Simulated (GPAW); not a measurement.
Two runs for the V K edge of atom 7 in VAg3O4 (I-42m). Run A: GPAW, LDA + U (V 4 eV), full core hole (charged cell), 16-atom cell with 5.0 Å between holes, 3×3×2 k points, dipole transitions, Gaussian full width 1.01 eV up to 4 eV, rising linearly to 3.5 eV at 25 eV. Run B differs in one choice.

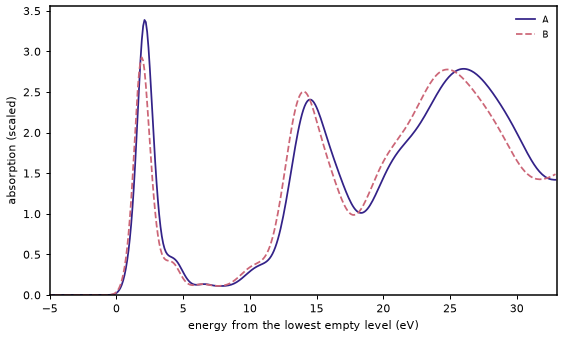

Energy from the lowest empty level; intensity scaled to a mean of 1 over the first 20 eV.

What was changed?
a) the plane-wave cutoff
b) the volume of the cell
c) the k mesh of the spectrum
d) the k mesh of the field

(b): run B changes the volume scale from 1 to 1.06. The scaled spectrum changes by 15 % r.m.s. The highest intensity below 24 eV goes from 2.1 eV (3.39) to 1.9 eV (2.93). Other settings could leave a like mark; this is the one that was changed.

Measured cost of the runs behind these results (GPAW, LDA+U, spin-polarised, VAg3O4, 16 atoms, cutoff 500 eV), all on 4 MPI ranks of Intel Xeon Platinum 8488C (Sapphire Rapids), shared host:

| run | k-mesh | spectrum's k-mesh | empty bands | core hole | wall time |
| --- | --- | --- | --- | --- | --- |
| SCF | 2×3×3 | – | – | – | 61 s |
| core-level spectrum | 3×3×2 | 3×3×2 | 156 | FCH | 2.5 min |
| core-level spectrum | 3×3×2 | 3×3×2 | 165 | FCH | 3.1 min |

[Hosts, paths, dates, database ids (printed as entryN), source tags and the programs' standing remarks are cut or masked in the printed files.]

[Lists of maxima count a maximum above −3 eV only where it reaches 4 % of the highest in the window and stands out from its surroundings by 2 % of it (1.5 % where it reaches 55 %); shoulders and weaker maxima are passed over, and of the rest the first, up to two pre-edge ones and the few strongest are named.]
